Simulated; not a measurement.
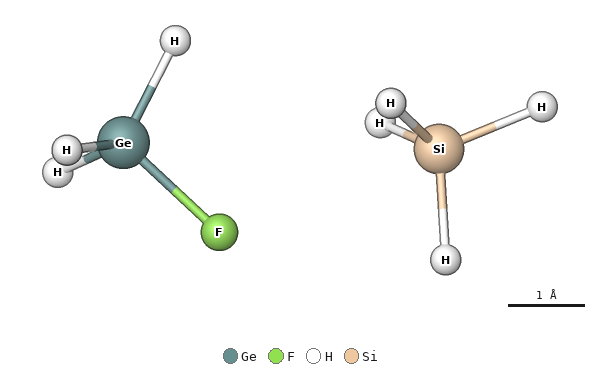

Figure 1. The structure as given in the input (ball-and-stick view, seen on its broad side). Sticks mark near contacts.

**Nudged elastic band of GeSiH7F**

System: GeSiH7F.
Method: RKS PBE0-D4/def2-SVP.

Figures and captions count atoms from 1; the log counts them from 0 in places.

**Log**
```
Functional definition: PBE0
  name "PBE0"
  cite "Adamo & Barone, J. Chem. Phys. 110, 6158 (1999) doi:10.1063/1.478522"
  cite "Perdew, Burke & Ernzerhof, Phys. Rev. Lett. 77, 3865 (1996) doi:10.1103/PhysRevLett.77.3865"
  parent pbe
  parameter a = 0.25
  parameter kappa = 0.804
  parameter beta = 0.06672455060314922
  exchange = (1 - a)*pbe_x(kappa = kappa, mu = beta*pi^2/3) + a*exact_x
  correlation = pbe_c(beta = beta)
1048 factors; integrals over basis functions are off by at most 3.2e-4 eV
mean field evaluation 1: about -67200.1512 eV, gradient 3.2e1 eV
mean field evaluation 2: about -67197.5812 eV, gradient 5.3e1 eV
mean field evaluation 4: about -67201.7439 eV, gradient 1.5e0 eV
mean field evaluation 8: about -67201.7542 eV, gradient 3.4e-2 eV
mean field -67201.75416612 eV, -2469.6189146197 hartree, gradient 1.6e-5 eV, S^2 0.000000; 0 other end points of the search recorded, 0 dependent functions left out
the calculation of the forces begins
reference -67201.75419687 eV, -2469.6189157499 hartree; 31, 31 occupied and 68, 68 virtual orbitals, 1048 factors
1047 factors; integrals over basis functions are off by at most 1.2e-3 eV
mean field evaluation 16: about -67199.4712 eV, gradient 3.7e1 eV
mean field -67201.38216463 eV, -2469.6052438174 hartree, gradient 7.4e-5 eV, S^2 0.000000; 0 other end points of the search recorded, 0 dependent functions left out
[... from here on the field's lines of each further geometry are left out, up to the last ...]
WARN: NEB end point (image 0): max|allowed force component| = 1.430e-1 eV/Å (the criterion of neb.relax_end_points is 1.000e-2). That is over neb.f_tol: it is no minimum, so the barrier can be far off. Relax it first
WARN: NEB end point (image 6): max|allowed force component| = 1.424e-1 eV/Å (the criterion of neb.relax_end_points is 1.000e-2). That is over neb.f_tol: it is no minimum, so the barrier can be far off. Relax it first
NEB iter   1: max|band force component| = 5.782e0 eV/Å  barrier→ = 6.3703 eV  barrier← = 6.0135 eV  Δτ_max = 0.2000 Å  (178 SCF iters)
NEB iter   2: max|band force component| = 4.429e0 eV/Å  barrier→ = 5.1835 eV  barrier← = 4.8267 eV  Δτ_max = 0.2000 Å  (150 SCF iters)
NEB iter   3: max|band force component| = 1.572e1 eV/Å  barrier→ = 4.0506 eV  barrier← = 3.6937 eV  Δτ_max = 0.1008 Å  (152 SCF iters)
NEB iter   4: max|band force component| = 2.479e0 eV/Å  barrier→ = 3.6311 eV  barrier← = 3.2743 eV  Δτ_max = 0.2000 Å  (141 SCF iters)
NEB iter   5: max|band force component| = 1.817e0 eV/Å  barrier→ = 3.0026 eV  barrier← = 2.6458 eV  Δτ_max = 0.2000 Å  (139 SCF iters)
NEB iter   6: max|band force component| = 1.216e0 eV/Å  barrier→ = 2.0952 eV  barrier← = 1.7384 eV  Δτ_max = 0.2000 Å  (130 SCF iters)
NEB iter   7: max|band force component| = 8.313e-1 eV/Å  barrier→ = 1.6999 eV  barrier← = 1.3431 eV  Δτ_max = 0.2000 Å  (133 SCF iters)
NEB iter   8: max|band force component| = 9.889e-1 eV/Å  barrier→ = 1.8200 eV  barrier← = 1.4632 eV  Δτ_max = 0.1003 Å  (131 SCF iters)
NEB iter   9: max|band force component| = 9.290e-1 eV/Å  barrier→ = 1.7842 eV  barrier← = 1.4274 eV  CI = image 4  Δτ_max = 0.2000 Å  (130 SCF iters)
NEB iter  10: max|band force component| = 1.102e0 eV/Å  barrier→ = 2.3424 eV  barrier← = 1.9856 eV  CI = image 4  Δτ_max = 0.1998 Å  (134 SCF iters)
NEB iter  11: max|band force component| = 4.585e-1 eV/Å  barrier→ = 2.2697 eV  barrier← = 1.9128 eV  CI = image 4  Δτ_max = 0.1266 Å  (133 SCF iters)
NEB iter  12: max|band force component| = 3.722e-1 eV/Å  barrier→ = 2.2497 eV  barrier← = 1.8929 eV  CI = image 4  Δτ_max = 0.0458 Å  (126 SCF iters)
NEB iter  13: max|band force component| = 2.930e-1 eV/Å  barrier→ = 2.2412 eV  barrier← = 1.8844 eV  CI = image 4  Δτ_max = 0.0191 Å  (109 SCF iters)
NEB iter  14: max|band force component| = 1.458e-1 eV/Å  barrier→ = 2.2371 eV  barrier← = 1.8803 eV  CI = image 4  Δτ_max = 0.0196 Å  (112 SCF iters)
NEB iter  15: max|band force component| = 8.072e-2 eV/Å  barrier→ = 2.2338 eV  barrier← = 1.8770 eV  CI = image 4  Δτ_max = 0.0322 Å  (110 SCF iters)
the calculation of the forces begins
reference -67201.22454816 eV, -2469.5994515188 hartree; 31, 31 occupied and 68, 68 virtual orbitals, 1050 factors
these checks for a lower state are left out or cut short: stability, starts, cluster_reference, orbital_swaps, neighbouring_geometries, increment
1047 factors; integrals over basis functions are off by at most 1.2e-3 eV
mean field evaluation 896: about -67200.8432 eV, gradient 1.3e1 eV
mean field -67201.37364624 eV, -2469.6049307723 hartree, gradient 5.9e-7 eV, S^2 0.000000; 0 other end points of the search recorded, 0 dependent functions left out
the calculation of the forces begins
reference -67201.37367307 eV, -2469.6049317581 hartree; 31, 31 occupied and 68, 68 virtual orbitals, 1047 factors
NEB iter  16: max|band force component| = 4.254e-2 eV/Å  barrier→ = 2.2328 eV  barrier← = 1.8759 eV  CI = image 4  CI's point: of a kind that is not told: the force calls were inconclusive, a negative curvature could not be distinguished from the path's own, the only one lies far off the path, or fixed occupations may fill a level only in part  Δτ_max = 0.0000 Å  (891 SCF iters)
```

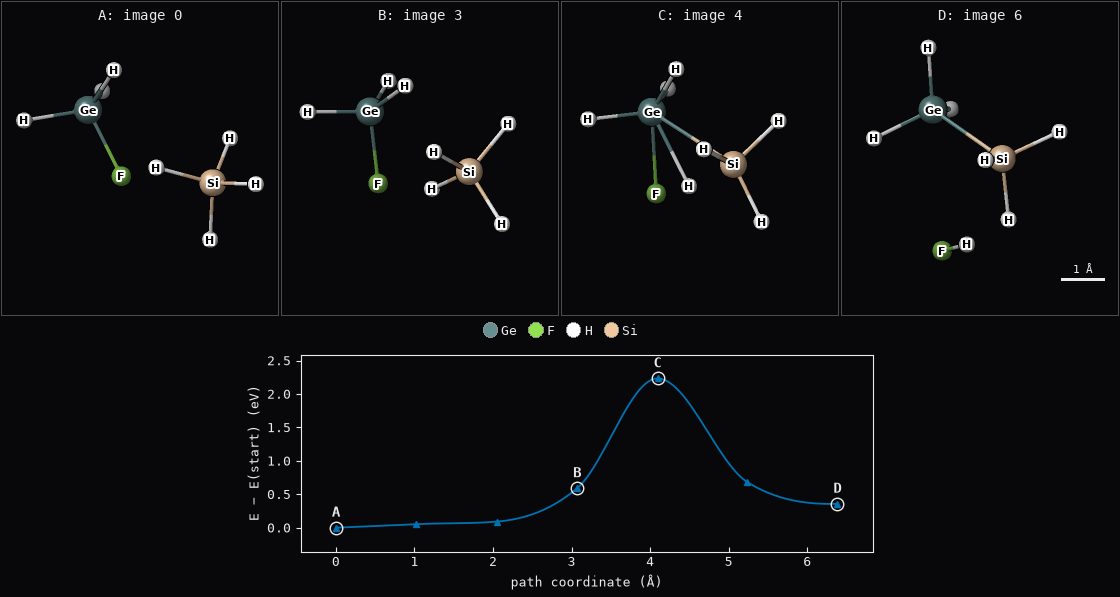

Figure 2. Images of the last band (counted from 0; ball-and-stick, seen at a tilt) above the energy along the path; the line is a cubic interpolation that uses the forces. The highest image is number 4, 2.233 eV above the start and 1.876 eV above the end (the climbing image); the end lies 0.357 eV above the start. The path is 6.38 Å long. The band converged in 16 iterations. The end points carry forces over 0.1 eV/Å, so they aren't fully relaxed minima and the barriers are approximate.

```
Total energy: -67199.64454942 eV, -2469.5413876360 hartree
Atom 0 at    -0.347454    -1.306304     0.083005 Å, force     0.021992     0.046748     0.000185 eV/Å
Atom 1 at     1.582667    -1.036348     0.670534 Å, force    -0.001885     0.015909    -0.003297 eV/Å
Atom 2 at     0.102946    -2.275052    -1.010949 Å, force     0.007160    -0.014449    -0.019484 eV/Å
Atom 3 at    -0.701823    -1.895461     1.448720 Å, force    -0.006952    -0.007669     0.023191 eV/Å
Atom 4 at    -1.621804    -0.583335    -0.446173 Å, force    -0.029204    -0.015581    -0.007456 eV/Å
Atom 5 at     1.071236     0.013771     0.346753 Å, force    -0.025339    -0.025831    -0.004382 eV/Å
Atom 6 at     0.096567     1.418437    -0.181686 Å, force     0.007384     0.034860    -0.003162 eV/Å
Atom 7 at     1.197125     2.417689     0.029738 Å, force    -0.015343    -0.004577    -0.004263 eV/Å
Atom 8 at    -1.066591     1.795147     0.680130 Å, force     0.029651    -0.018691    -0.017204 eV/Å
Atom 9 at    -0.312768     1.451458    -1.620074 Å, force     0.012535    -0.010719     0.035871 eV/Å
Dipole moment:    -0.275598    -0.077073    -0.077966 e Å
```

**The last band as extended XYZ (Å, eV, eV/Å)**
```
10
Properties=species:S:1:pos:R:3:forces:R:3 image=0 energy=-67201.87728
Ge   -0.9118   -1.9334   -0.0075   -0.0469  -0.0539  -0.0082
F     0.6257   -1.2132    0.3995    0.1347   0.1148   0.0279
H    -0.6189   -2.9499   -1.1166   -0.0175  -0.0284  -0.0266
H    -1.4206   -2.5924    1.2793   -0.0322  -0.0217   0.0177
H    -1.8097   -0.7850   -0.4793   -0.0375   0.0257  -0.0161
H     2.1449    1.4069    0.4826    0.1353  -0.0444   0.0503
Si    0.8318    1.8833   -0.0117   -0.0001  -0.0498   0.0076
H     0.8925    3.3552   -0.2192    0.0068   0.1430  -0.0198
H    -0.2336    1.5904    0.9800   -0.1085  -0.0249   0.0994
H     0.5000    1.2381   -1.3071   -0.0341  -0.0604  -0.1321
10
Properties=species:S:1:pos:R:3:forces:R:3 image=1 energy=-67201.82374
Ge   -0.7103   -1.9927    0.0679   -0.0077  -0.0039  -0.0020
F     0.8903   -1.4488    0.5101   -0.0105   0.0098  -0.0049
H    -0.5281   -2.9984   -1.0768   -0.0026  -0.0068   0.0002
H    -1.3167   -2.6307    1.3250   -0.0026  -0.0068   0.0001
H    -1.4702   -0.7341   -0.3743   -0.0168  -0.0087  -0.0042
H     1.7279    1.0739    0.4022    0.0257   0.0194   0.0055
Si    0.6355    1.9562   -0.0869    0.0077   0.0035   0.0020
H     1.1068    3.3721   -0.1439   -0.0124   0.0139  -0.0062
H    -0.5413    1.8717    0.8306    0.0097  -0.0101   0.0047
H     0.2062    1.5308   -1.4538    0.0096  -0.0101   0.0047
10
Properties=species:S:1:pos:R:3:forces:R:3 image=2 energy=-67201.78656
Ge   -0.4762   -1.9268    0.1341   -0.0152  -0.0369   0.0005
F     1.1686   -1.5953    0.6207   -0.0094  -0.0244   0.0005
H    -0.3767   -2.8955   -1.0502   -0.0236  -0.0432   0.0041
H    -1.1670   -2.5225    1.3664   -0.0203  -0.0444  -0.0051
H    -1.1158   -0.5923   -0.2811    0.0202  -0.0179   0.0091
H     1.2133    0.7410    0.2850    0.0252   0.0461   0.0014
Si    0.3989    1.9066   -0.1562    0.0139   0.0298   0.0001
H     1.2168    3.1510   -0.0739   -0.0129   0.0557  -0.0126
H    -0.8054    2.0376    0.7198    0.0110   0.0176   0.0013
H    -0.0563    1.6963   -1.5646    0.0112   0.0176   0.0007
10
Properties=species:S:1:pos:R:3:forces:R:3 image=3 energy=-67201.28814
Ge   -0.3452   -1.6422    0.1339    0.0511  -0.3581   0.0702
F     1.3246   -1.3489    0.6325   -0.2167  -0.2573  -0.0339
H    -0.1162   -2.5597   -1.0610   -0.1535  -0.3076  -0.0289
H    -0.9317   -2.1727    1.4366   -0.1662  -0.2979   0.0169
H    -1.2654   -0.4888   -0.3454    0.3819   0.0297   0.1189
H     0.9899    0.4257    0.2595   -0.0788   0.4671  -0.0948
Si    0.2540    1.6483   -0.1644    0.0977   0.2480  -0.0050
H     1.2397    2.7447   -0.0047   -0.0389   0.3829  -0.0699
H    -0.9493    1.8672    0.6985    0.0663   0.0443  -0.0010
H    -0.2001    1.5262   -1.5854    0.0569   0.0488   0.0276
10
Properties=species:S:1:pos:R:3:forces:R:3 image=4 energy=-67199.64452
Ge   -0.3475   -1.3063    0.0830    0.0220   0.0467   0.0002
F     1.5827   -1.0363    0.6705   -0.0019   0.0159  -0.0033
H     0.1029   -2.2751   -1.0109    0.0072  -0.0144  -0.0195
H    -0.7018   -1.8955    1.4487   -0.0070  -0.0077   0.0232
H    -1.6218   -0.5833   -0.4462   -0.0292  -0.0156  -0.0075
H     1.0712    0.0138    0.3468   -0.0253  -0.0258  -0.0044
Si    0.0966    1.4184   -0.1817    0.0074   0.0349  -0.0032
H     1.1971    2.4177    0.0297   -0.0153  -0.0046  -0.0043
H    -1.0666    1.7951    0.6801    0.0297  -0.0187  -0.0172
H    -0.3128    1.4515   -1.6201    0.0125  -0.0107   0.0359
10
Properties=species:S:1:pos:R:3:forces:R:3 image=5 energy=-67201.19714
Ge   -0.5804   -1.0853   -0.0257   -0.1653   0.1577  -0.0777
F     2.0022   -0.9173    0.7905    0.2882   0.0597   0.0856
H     0.1370   -2.0434   -0.9893    0.0123   0.1618   0.0150
H    -0.6424   -1.6793    1.3902    0.0319   0.1496  -0.0482
H    -2.0177   -0.8679   -0.5302   -0.2681  -0.1858  -0.0583
H     1.5699   -0.1333    0.5315    0.3286  -0.0891   0.1206
Si   -0.1205    1.2929   -0.2345   -0.1290  -0.0968  -0.0279
H     1.1943    1.9507    0.0974    0.0027  -0.3227   0.0491
H    -1.1506    1.9154    0.6438   -0.0527   0.0840  -0.0231
H    -0.3917    1.5674   -1.6737   -0.0486   0.0816  -0.0351
10
Properties=species:S:1:pos:R:3:forces:R:3 image=6 energy=-67201.52043
Ge   -0.9641   -0.9874   -0.1658    0.0798  -0.0098   0.0274
F     2.3651   -0.9891    0.9214   -0.1305   0.0441  -0.0489
H    -0.1354   -1.8859   -1.0923    0.0256  -0.0131  -0.0163
H    -0.9087   -1.5277    1.2686    0.0102  -0.0059   0.0309
H    -2.4258   -0.9875   -0.6444   -0.0339   0.0031  -0.0115
H     2.0834   -0.1337    0.7036    0.0581  -0.0407   0.0246
Si   -0.1565    1.2509   -0.2408   -0.0087  -0.0952   0.0117
H     1.2683    1.3311    0.2160    0.0985  -0.0215   0.0360
H    -0.9385    2.1382    0.6574   -0.0875   0.0872   0.0886
H    -0.1877    1.7910   -1.6238   -0.0116   0.0519  -0.1424
```

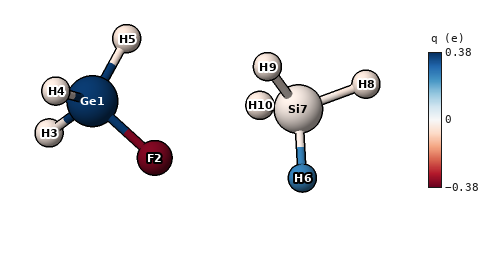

Figure 3. Mulliken charges, as the colour of each atom (ball-and-stick view, seen at a tilt; atoms are numbered from 1 in the order of the input). By element: Ge +0.36, F −0.35, H −0.05 to +0.26 and Si −0.03 e.

This output came from the following input.

**Input file**
```yaml
crystal:
  periodic: [false, false, false]
  atoms:
    - {symbol: Ge, position_ang: [-0.911791, -1.933382, -0.007481]}
    - {symbol: F, position_ang: [0.625685, -1.213202, 0.399537]}
    - {symbol: H, position_ang: [-0.618936, -2.949876, -1.116569]}
    - {symbol: H, position_ang: [-1.420638, -2.592422, 1.279312]}
    - {symbol: H, position_ang: [-1.809701, -0.785021, -0.479307]}
    - {symbol: H, position_ang: [2.144863, 1.406907, 0.482572]}
    - {symbol: Si, position_ang: [0.831761, 1.883260, -0.011711]}
    - {symbol: H, position_ang: [0.892464, 3.355158, -0.219246]}
    - {symbol: H, position_ang: [-0.233570, 1.590450, 0.980039]}
    - {symbol: H, position_ang: [0.499965, 1.238128, -1.307147]}
basis:
  gaussian: {orbitals: def2-SVP}
hamiltonian: {xc: pbe0, dispersion: d4}
neb:
  images: 5
  climbing: true
  max_iterations: 40
  initial_path: idpp
  final_atoms:
    - {symbol: Ge, position_ang: [-1.044545, -0.893117, -0.207713]}
    - {symbol: F, position_ang: [2.254255, -1.220331, 0.921850]}
    - {symbol: H, position_ang: [-0.283884, -1.834387, -1.149952]}
    - {symbol: H, position_ang: [-1.059174, -1.477098, 1.210466]}
    - {symbol: H, position_ang: [-2.493015, -0.750226, -0.705031]}
    - {symbol: H, position_ang: [2.052399, -0.337550, 0.726181]}
    - {symbol: Si, position_ang: [-0.042076, 1.266231, -0.205195]}
    - {symbol: H, position_ang: [1.377010, 1.206957, 0.272138]}
    - {symbol: H, position_ang: [-0.756773, 2.193070, 0.708991]}
    - {symbol: H, position_ang: [-0.004096, 1.846450, -1.571735]}
```

Run as:
```bash
dft run in.yaml --threads 4 --pin off --events-out ev --progress --plain --max-ram 9574MiB
```

**Results in brief**

| quantity | value |
| --- | --- |
| outcome | converged |
| highest image above the start | 2.233 eV |
| highest image above the end | 1.876 eV |
| dipole moment (one image of the band) | 1.42 D |
| hardware | 4 threads of Arm Neoverse V2, 23 GiB of memory available, shared host |
| wall time | 2.1 min (CPU time 7.4 min) |
| peak memory | 0.47 GiB |
